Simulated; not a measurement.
# Run report: GdCo$_{5}$, single-point calculation

GdCo$_{5}$ (6 atoms in the cell), computed with DFT PBE+U, scalar-relativistic, plane waves, PAW, Ueff = 6 eV on Gd f, spin-polarised.

The structure derives from an entry of the Crystallography Open Database. Figures and captions count atoms from 1; the log counts them from 0 in places.

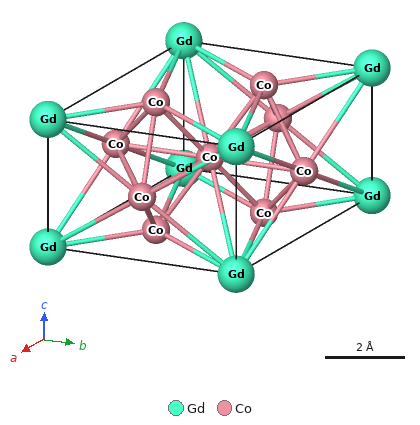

*The structure (ball-and-stick view of the cell of the calculation, seen at an oblique angle).*

**The input**
```yaml
crystal:
  lattice:
    - [4.9529543493, 0.0, 0.0]
    - [-2.4764771746, 4.2893842903, 0.0]
    - [0.0, 0.0, 3.9462903445]
  atoms:
    - { symbol: Gd, position: [0.0, 0.0, 0.0], spin: 7.0 }
    - { symbol: Co, position: [0.5, 0.0, 0.5], spin: 1.5 }
    - { symbol: Co, position: [0.5, 0.5, 0.5], spin: 1.5 }
    - { symbol: Co, position: [0.0, 0.5, 0.5], spin: 1.5 }
    - { symbol: Co, position: [0.3333333333, 0.6666666667, 0.0], spin: -1.5 }
    - { symbol: Co, position: [0.6666666667, 0.3333333333, 0.0], spin: -1.5 }
basis:
  ecutwfc: 420
  ecutrho_ratio: 4
kpoints:
  mp_grid: { grid: [10, 10, 10] }
hamiltonian:
  xc: pbe
  hubbard: { sites: [{ species: Gd, l: f, u_eff: 6.0 }] }
scf:
  occupations: { method: gaussian, width: 0.05 }
  lower_state_search: "off"
output:
  forces: true
  stress: true
  eigenvalues: true
  populations: true
  hubbard: { sites: [{ species: Gd, l: f }] }
magnetization:
  spin_polarized: true
checkpoint:
  read: start.run
  write: ck
  compress: false
  write_wavefunctions: false
  write_every: 100000
```

Run on 2 threads of Arm Neoverse V2, 24 GiB of memory available, shared host.

Launched with:
```bash
dft run input.yaml --threads 2 --pin off --max-ram 5120MiB --backend cpu --events-out ev --progress --plain --runs-dir out
```

**Log**
```
Gd: projections on atomic orbitals take those of the free atom [Kr 4d10] 4f7 5s2 5p6 5d1 6s2, of charge +0.00 (hamiltonian.pseudopotentials.projection_atoms); the dataset's partial waves leave at most 2.5e-4 of an orbital's norm unspanned inside its sphere
Co: projections on atomic orbitals take those of the free atom [Ne] 3s2 3p6 3d7 4s2, of charge +0.00 (hamiltonian.pseudopotentials.projection_atoms); the dataset's partial waves leave at most 1.4e-6 of an orbital's norm unspanned inside its sphere
Engine: dft, aarch64-unknown-linux-gnu
Pseudopotentials: kind: paw
Pseudopotential: Gd, paw, valence charge 18, recommended cutoff 420 eV (normal), Gd.paw
Pseudopotential: Co, paw, valence charge 17, recommended cutoff 420 eV (normal), Co.paw
Functional definition: PBE
  parameter kappa = 0.804
  parameter beta = 0.06672455060314922
  exchange = pbe_x(kappa = kappa, mu = beta*pi^2/3)
  correlation = pbe_c(beta = beta)
Crystal: 6 atoms, lattice volume = 83.839 Å³
Basis set: ecut = 420 eV, 1663 PW (Γ), exchange–correlation on 72×72×54 points (8 copies of the dense FFT grid, shifted against one another)
Bands: 71, of which v1, the nominal top of the filled ones, is band 52 counted from 1 (51 counted from 0)
Symmetry: 24 space group operations
Space group: P6/mmm (ITA 191), of the structure as read, at distance tolerance 4.4e-5 Å
Magnetic group: BNS 191.233 (UNI 1463), of the structure as read, at distance tolerance 4.4e-5 Å
k-points: 84 of 1000
Non-local potential: Gd, projectors of the file, l = 0: 3, l = 1: 2, l = 2: 2, l = 3: 3
Non-local potential: Co, projectors of the file, l = 0: 3, l = 1: 2, l = 2: 3, l = 3: 1
PAW form: soft (Blöchl's): semilocal exchange-correlation on the pseudo side does not see the compensation charge
PAW one-centre angular grid: Gd, 590 points (default); XC on 64 Gauss nodes
PAW one-centre angular grid: Co, 590 points (default); XC on 64 Gauss nodes
Initial density: read from a saved state, or passed on in memory by an earlier SCF of this step, an earlier step, the calling program or the single point that the run made first
Stability of the state it starts from, as read at its close in the collinear treatment: could not be told (a value of 1 − χ₀K of 0.44, by a stability probe under the symmetry group of the SCF that read it); its run was given moments
Starting moments: Σ|m| = 14.5 μB on 6 of 6 sites; this step starts from the density that it was given
Initial wavefunctions: pseudopotential atomic-orbital guess
Functional: x = pbe(κ = 0.804, μ = 0.2195149727645171), c = pbe(β = 0.06672455060314922)
iter 1 solved again at ethr=1.12e-5 eV; its pass at ethr=3.10e-3 eV (dr2=1.15e-2 eV) is discarded
SCF iter   1: F=—  HF=-34963.418502 eV  |F-HF|=—  |Δ(HF+E_count)|=         —  Δρ=8.15e-3 (↑8.15e-3 ↓5.13e-3)  dr2=1.20e-2  dr2_m=3.20e-2  M=0.021 μB ∫|m|=16.002 μB  β_m=0.30  ethr=1.12e-5  ⟨swp⟩=2.3  Hψ=63082  notcnv=0
preconditioner: auto → Kerker (q_TF=auto, 2.824 Å⁻¹)  [metal: Δε(μ)=0.005 eV  Ē_g=9.124 eV  σ=0.050 eV  W_gap=0.06  n_scr=26 (ndim 8)  ℏωp=31.7 eV  f_vac=0.000  D(μ)=9.80/eV (n_scr^D=136)]
spin=Collinear: Kerker preconditioning applied to the charge; magnetization (m = ρ↑ − ρ↓) channel mixes plain (no charge-response kernel on spin).
SCF iter   2: F=—  HF=-34963.420550 eV  |F-HF|=—  |Δ(HF+E_count)|=   2.05e-3  Δρ=6.28e-3 (↑6.28e-3 ↓4.74e-3)  dr2=1.92e-2  dr2_m=1.86e-2  M=0.022 μB ∫|m|=15.998 μB  β_m=0.48  ethr=1.12e-5  ⟨swp⟩=2.0  Hψ=14831  notcnv=0
SCF iter   3: F=—  HF=-34963.432231 eV  |F-HF|=—  |Δ(HF+E_count)|=   1.17e-2  Δρ=1.91e-2 (↑1.91e-2 ↓5.08e-3)  dr2=3.46e-1  dr2_m=5.59e-2  M=-0.053 μB ∫|m|=16.039 μB  β_m=0.18  ethr=1.12e-5  ⟨swp⟩=2.0  Hψ=18869  notcnv=0  recentre
SCF iter   4: F=—  HF=-34963.422321 eV  |F-HF|=—  |Δ(HF+E_count)|=   9.91e-3  Δρ=3.80e-3 (↑3.80e-3 ↓2.49e-3)  dr2=2.98e-3  dr2_m=7.25e-3  M=-0.023 μB ∫|m|=16.031 μB  β_m=0.25  ethr=1.12e-5  ⟨swp⟩=2.0  Hψ=18686  notcnv=0
SCF iter   5: F=—  HF=-34963.423420 eV  |F-HF|=—  |Δ(HF+E_count)|=   1.10e-3  Δρ=6.73e-4 (↑6.73e-4 ↓4.82e-4)  dr2=2.29e-4  dr2_m=1.42e-4  M=-0.061 μB ∫|m|=16.055 μB  β_m=0.48  ethr=2.89e-6  ⟨swp⟩=1.7  Hψ=13918  notcnv=0
SCF iter   6: F=—  HF=-34963.423436 eV  |F-HF|=—  |Δ(HF+E_count)|=   1.63e-5  Δρ=3.55e-4 (↑3.55e-4 ↓2.15e-4)  dr2=1.42e-4  dr2_m=2.47e-5  M=-0.061 μB ∫|m|=16.058 μB  β_m=0.74  ethr=2.22e-7  ⟨swp⟩=2.3  Hψ=16995  notcnv=0
SCF iter   7: F=—  HF=-34963.423457 eV  |F-HF|=—  |Δ(HF+E_count)|=   2.10e-5  Δρ=6.36e-5 (↑6.36e-5 ↓6.05e-5)  dr2=7.30e-6  dr2_m=5.28e-7  M=-0.061 μB ∫|m|=16.060 μB  β_m=0.87  ethr=1.37e-7  ⟨swp⟩=1.0  Hψ=11789  notcnv=0
SCF iter   8: F=—  HF=-34963.423456 eV  |F-HF|=—  |Δ(HF+E_count)|=   1.19e-6  Δρ=7.78e-5 (↑7.78e-5 ↓3.28e-5)  dr2=7.30e-6  dr2_m=5.82e-7  M=-0.062 μB ∫|m|=16.061 μB  β_m=0.87  ethr=7.09e-9  ⟨swp⟩=2.2  Hψ=19900  notcnv=0
SCF iter   9: F=—  HF=-34963.423456 eV  |F-HF|=—  |Δ(HF+E_count)|=   2.65e-7  Δρ=5.08e-5 (↑5.08e-5 ↓1.16e-5)  dr2=2.67e-6  dr2_m=3.32e-7  M=-0.062 μB ∫|m|=16.061 μB  β_m=0.81  ethr=7.09e-9  ⟨swp⟩=1.0  Hψ=11825  notcnv=0
SCF iter  10: F=—  HF=-34963.423455 eV  |F-HF|=—  |Δ(HF+E_count)|=   7.23e-8  Δρ=2.80e-5 (↑2.80e-5 ↓6.64e-6)  dr2=8.52e-7  dr2_m=9.11e-8  M=-0.062 μB ∫|m|=16.061 μB  β_m=0.86  ethr=2.59e-9  ⟨swp⟩=1.0  Hψ=11772  notcnv=0
SCF iter  11: F=-34963.423455 eV  HF=-34963.423455 eV  |F-HF|=2.95e-8  |Δ(HF+E_count)|=   2.03e-8  Δρ=6.50e-6 (↑6.50e-6 ↓1.21e-6)  dr2=3.55e-8  dr2_m=7.41e-9  M=-0.061 μB ∫|m|=16.061 μB  ethr=9.71e-11  ⟨swp⟩=3.4  Hψ=40569  notcnv=0
SCF 1 converged in 11 iterations: F = -34963.423455 eV  dr2 = 3.55e-8
  greatest PAW one-centre occupation: 1.001 electrons in one spin orbital (limit 2), on the Co atom at site 5 (counted from 0), in its partial waves of l = 1
```

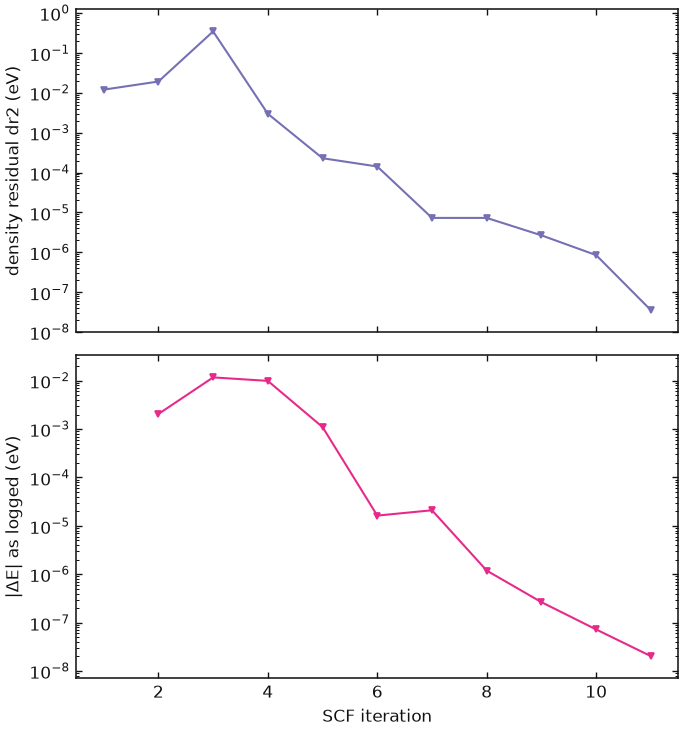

*Convergence of the self-consistent field: density residual dr2 and size of the energy change against the SCF iteration.*

The residual comes down, with one marked jump up, by a factor of about 20, at step 3.

```
SCF converged after 11 iterations
Magnetization: -0.0614 μB (51.4693 up, 51.5307 down)
Absolute magnetization: 16.0614 μB (∫|ρ↑−ρ↓|, with the PAW one-centre terms)
Spin contamination: 7.3172 ħ² per cell (⟨S²⟩ above its minimum at these occupations)
Per-site moments (μB) at R_I (Å): [(7.216125975153322, 1.179580679829533), (-1.6170787972979488, 1.0051478953395745), (-1.617078797297949, 1.0051478953395745), (-1.6170787972979495, 1.0051478953395745), (-1.5934928004854503, 1.0051478953395745), (-1.5934928004854514, 1.0051478953395745)]
Free energy (F): -34963.423455 eV
Harris-Foulkes:  -34963.423455 eV  (|F-HF|=2.95e-8)
Internal energy: -34963.411206 eV  (E = F + TS)
E sigma→0 (E₀):  -34963.417331 eV
Entropy (-TS):   -0.012250 eV (-2.042 meV/atom)
Fermi energy:    16.884897 eV
--- Per-component energies (eV) ---
  E_band       = -1339.249726
  E_kinetic    = 2677.820816
  E_local      = -17896.188949  (includes V_loc(G=0)·N_el)
  E_nonlocal   = 2554.927468
  E_hartree    = 7587.504462
  E_xc         = -1030.036348
  E_vxc        = -1280.956437  (∫ρ·V_xc dr)
  E_hubbard    = 0.090188  (on-site DFT+U / exact-exchange correction)
  E_vhub       = -20.879079  (the Hubbard potential's part of the band-sum identity)
  E_paw        = -14025.189784  (= ΣΔE_a)
  E_vpaw       = -2548.983332  (= ΣTr[D̂ρ^β])
  E_aug_tail   = 0.000490  (compensation charges beyond the density's cutoff)
  E_ewald      = -14832.339549
  E_smearing   = -0.012250  (= −TS)
  E_closure    = -0.000000  (closes the sum)
  Σ components = -34963.423455   (vs F -34963.423455, Δ=0.00e0)
--- Forces (eV/Å), atoms counted from 1 ---
  atom   1  Gd     0.00000000    -0.00000000     0.00000000
  atom   2  Co    -0.00000000     0.00000000     0.00000000
  atom   3  Co     0.00000000     0.00000000     0.00000000
  atom   4  Co     0.00000000     0.00000000     0.00000000
  atom   5  Co     0.00000000     0.00000000     0.00000000
  atom   6  Co    -0.00000000    -0.00000000     0.00000000
  max |Σ_I F_I| component: 3.47e-18 eV/Å
--- Stress (GPa, compression-positive) ---
       -0.034602      -0.000000       0.000000
       -0.000000      -0.034602       0.000000
        0.000000       0.000000       0.051640
  P = ⅓ Tr σ = -0.0059 GPa (-0.059 kbar)
--- Band table (eV; the first three rows and the last of 168) ---
  k-point 0 ↑: bands = ["-77.2316", "-77.1831", "-77.1831", "-77.1782", "-77.1636", "-40.7054", "-40.6728", "-40.5600", "-40.5600", "-40.5390", "-40.5019", "-40.5019", "-40.4834", "-40.4834", "-40.4510", "-40.4510", "-40.3986", "-40.3870", "-40.3870", "-40.3675", "-27.7679", "-5.2379", "-5.2379", "-5.1343", "8.9141", "9.5012", "9.5012", "9.5219", "9.5247", "9.5265", "9.5265", "9.5466", "12.9387", "13.5608", "13.5608", "13.7354", "14.1704", "14.1704", "14.3541", "14.5793", "14.6416", "14.6416", "15.5456", "15.5456", "15.7922", "15.7922", "16.5043", "16.5043", "16.5465", "16.8070", "16.8070", "17.0500", "17.0500", "17.0897", "18.0772", "18.1193", "18.1193", "18.4350", "18.7269", "18.9419", "18.9419", "19.1864", "19.6303", "19.6303", "21.1354", "21.1354", "25.3135", "25.5435", "25.5435", "27.7814", "27.7814"]
  k-point 1 ↑: bands = ["-77.2303", "-77.1831", "-77.1831", "-77.1782", "-77.1649", "-40.6973", "-40.6859", "-40.5581", "-40.5581", "-40.5257", "-40.5249", "-40.5249", "-40.4604", "-40.4604", "-40.4513", "-40.4513", "-40.3986", "-40.3886", "-40.3886", "-40.3759", "-27.7672", "-5.2365", "-5.2365", "-5.1514", "9.0296", "9.5045", "9.5045", "9.5195", "9.5239", "9.5239", "9.5246", "9.5464", "12.9439", "13.5869", "13.5869", "13.8046", "13.9834", "14.2084", "14.2084", "14.6655", "14.6655", "15.0362", "15.5521", "15.5521", "15.7242", "15.7242", "16.4889", "16.5932", "16.5932", "16.8016", "16.8016", "17.0590", "17.0590", "17.0843", "17.9124", "17.9331", "17.9331", "18.0773", "18.6986", "18.8775", "18.8775", "19.3283", "19.3283", "19.4716", "21.6562", "21.6562", "25.4444", "25.4444", "25.6680", "27.4666", "27.4666"]
  k-point 2 ↑: bands = ["-77.2266", "-77.1831", "-77.1831", "-77.1781", "-77.1687", "-40.7130", "-40.6737", "-40.5528", "-40.5528", "-40.5521", "-40.5521", "-40.4983", "-40.4522", "-40.4522", "-40.4331", "-40.4331", "-40.4002", "-40.3986", "-40.3930", "-40.3930", "-27.7656", "-5.2330", "-5.2330", "-5.1959", "9.3581", "9.5131", "9.5131", "9.5174", "9.5174", "9.5236", "9.5242", "9.5459", "12.9146", "13.6147", "13.6506", "13.6506", "13.9848", "14.3189", "14.3189", "14.7434", "14.7434", "15.5669", "15.5669", "15.5829", "15.5829", "15.6570", "16.3205", "16.7795", "16.7795", "16.7880", "16.7880", "17.0199", "17.0701", "17.0927", "17.0927", "17.4828", "17.4828", "18.0774", "18.6033", "18.6945", "18.6945", "18.8892", "18.8892", "19.9412", "22.6660", "22.6660", "25.1637", "25.1637", "26.1051", "26.2312", "26.9926"]
  k-point 83 ↓: bands = ["-79.1496", "-79.1459", "-79.1335", "-79.0949", "-79.0944", "-42.5772", "-42.5513", "-42.4505", "-42.4324", "-42.4267", "-42.4023", "-42.3894", "-42.3826", "-42.3767", "-42.3464", "-42.3399", "-42.3027", "-42.2815", "-42.2760", "-42.2590", "-24.5528", "-2.9371", "-2.8577", "-2.8486", "12.1482", "12.4235", "12.4595", "12.6345", "12.9689", "12.9808", "13.4902", "13.5005", "13.5304", "13.6308", "13.6832", "14.1744", "14.2665", "14.3148", "14.3732", "14.4862", "14.7990", "14.9816", "14.9925", "15.1940", "15.3407", "15.3615", "15.3751", "15.4442", "15.5538", "15.9549", "16.1077", "16.8068", "17.2063", "17.6881", "18.4700", "20.4943", "20.7311", "20.7790", "20.8354", "20.8572", "20.8607", "20.9260", "21.2216", "21.2646", "21.5994", "21.9864", "23.4223", "26.4782", "27.1794", "27.3735", "27.4929"]
Occupation matrices written to [file]
--- Löwdin populations: 6 sites ---
  site symbol       q [e]    m [muB]
     0     Gd     18.3466     7.7305
     1     Co     16.7455    -1.6225
     2     Co     16.7455    -1.6225
     3     Co     16.7455    -1.6225
     4     Co     16.7152    -1.6044
     5     Co     16.7152    -1.6044
  spilling = 0.009577 (of n_electrons = 103.000000)
--- Occupation matrices: 1 shell (run DFT+U table (all-electron-ortho-atomic); ε = 4.23e-4) ---
  Gd0 f_4F: site group D6h (6/mmm)
  Gd0 f_4F up     Tr n = 6.9948  λ = 0.998 0.999 0.999 0.999 0.999 1.000 1.000  [y(3x2-y2) 1.00 B2u(1.00) | 6× z3 0.17 E1u(0.33)]
  Gd0 f_4F dn     Tr n = 0.0250  λ = 0.003 0.003 0.003 0.004 0.004 0.004 0.005  [z3 1.00 A2u(1.00) | 2× xz2 0.50 E1u(1.00) | 2× z(x2-y2) 0.50 E2u(1.00) | x(x2-3y2) 1.00 B1u(1.00) | y(3x2-y2) 1.00 B2u(1.00)]
  Tr n, λ and their labels are of the run-group-symmetrised matrices; stabiliser: 24 of 48 elements of G0×{1,Θ} (closed), max defect 3.9e-15 at τ = 9.0e-5
```

**File populations.tsv**
```
# site	symbol	l	j	q_up	q_dn
# orbitals = lowdin
# n_electrons = 103.000000
# spilling = 0.009577
# projection_atom_Gd: [Kr 4d10] 4f7 5s2 5p6 5d1 6s2
# projection_atom_Co: [Ne] 3s2 3p6 3d7 4s2
0	Gd	0_5S	-	0.988438	0.990892
0	Gd	0_6S	-	0.439088	0.361655
0	Gd	1_5P	-	2.993940	2.988679
0	Gd	2_5D	-	1.621138	0.937890
0	Gd	3_4F	-	6.995935	0.028905
1	Co	0_3S	-	0.992415	0.991881
1	Co	0_4S	-	0.476407	0.462066
1	Co	1_3P	-	2.998249	2.997942
1	Co	2_3D	-	3.094436	4.732126
2	Co	0_3S	-	0.992415	0.991881
2	Co	0_4S	-	0.476407	0.462066
2	Co	1_3P	-	2.998249	2.997942
2	Co	2_3D	-	3.094436	4.732126
3	Co	0_3S	-	0.992415	0.991881
3	Co	0_4S	-	0.476407	0.462066
3	Co	1_3P	-	2.998249	2.997942
3	Co	2_3D	-	3.094436	4.732126
4	Co	0_3S	-	0.990396	0.989717
4	Co	0_4S	-	0.452792	0.444547
4	Co	1_3P	-	2.997429	2.996830
4	Co	2_3D	-	3.114810	4.728714
5	Co	0_3S	-	0.990396	0.989717
5	Co	0_4S	-	0.452792	0.444547
5	Co	1_3P	-	2.997429	2.996830
5	Co	2_3D	-	3.114810	4.728714
```

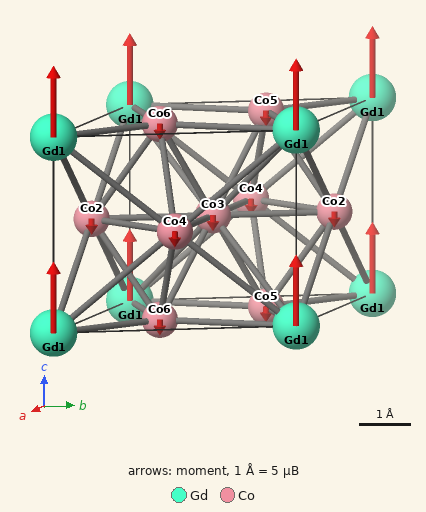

*Magnetic moments of the sites as red arrows (ball-and-stick view of the cell of the calculation, seen slightly off an axis; atoms are numbered from 1 in the order of the input); small moments hardly show. The run is collinear, so the axis drawn is arbitrary.*

Site moments: Gd1 (7.22 μB); Co2, Co3, Co4 (−1.62 μB); Co5, Co6 (−1.59 μB). They are counted near the atoms and needn't add up to the moment of the cell.

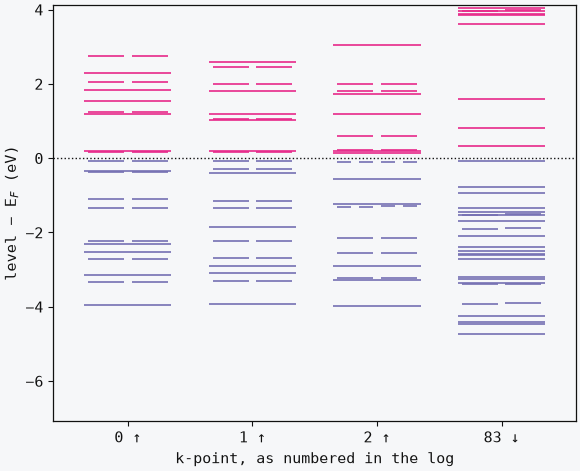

*Kohn–Sham levels near the Fermi level (dotted) at the few k-points that the log prints; levels within 0.02 eV of each other stand side by side.*

The system is metallic on the full mesh.

**Results in brief**

```json
{"quantity": "outcome", "value": "converged"}
{"quantity": "space group (tolerance 0.01 Å)", "value": "P6/mmm (191)"}
{"quantity": "electrons treated", "value": "103"}
{"quantity": "free energy", "value": "−34963.4235 eV"}
{"quantity": "Fermi energy", "value": "16.885 eV"}
{"quantity": "gap on the k-point mesh", "value": "none (metallic)"}
{"quantity": "net moment of the cell", "value": "−0.06 μB"}
{"quantity": "integrated absolute moment", "value": "16.06 μB"}
{"quantity": "pressure", "value": "−0.01 GPa"}
{"quantity": "largest force (length of the vector)", "value": "under 0.001 eV/Å"}
{"quantity": "wall time", "value": "41 s (CPU time 80 s)"}
{"quantity": "peak memory", "value": "1.1 GiB"}
```

DFT+U on an f shell has many self-consistent states, and spin–orbit coupling is left out here.
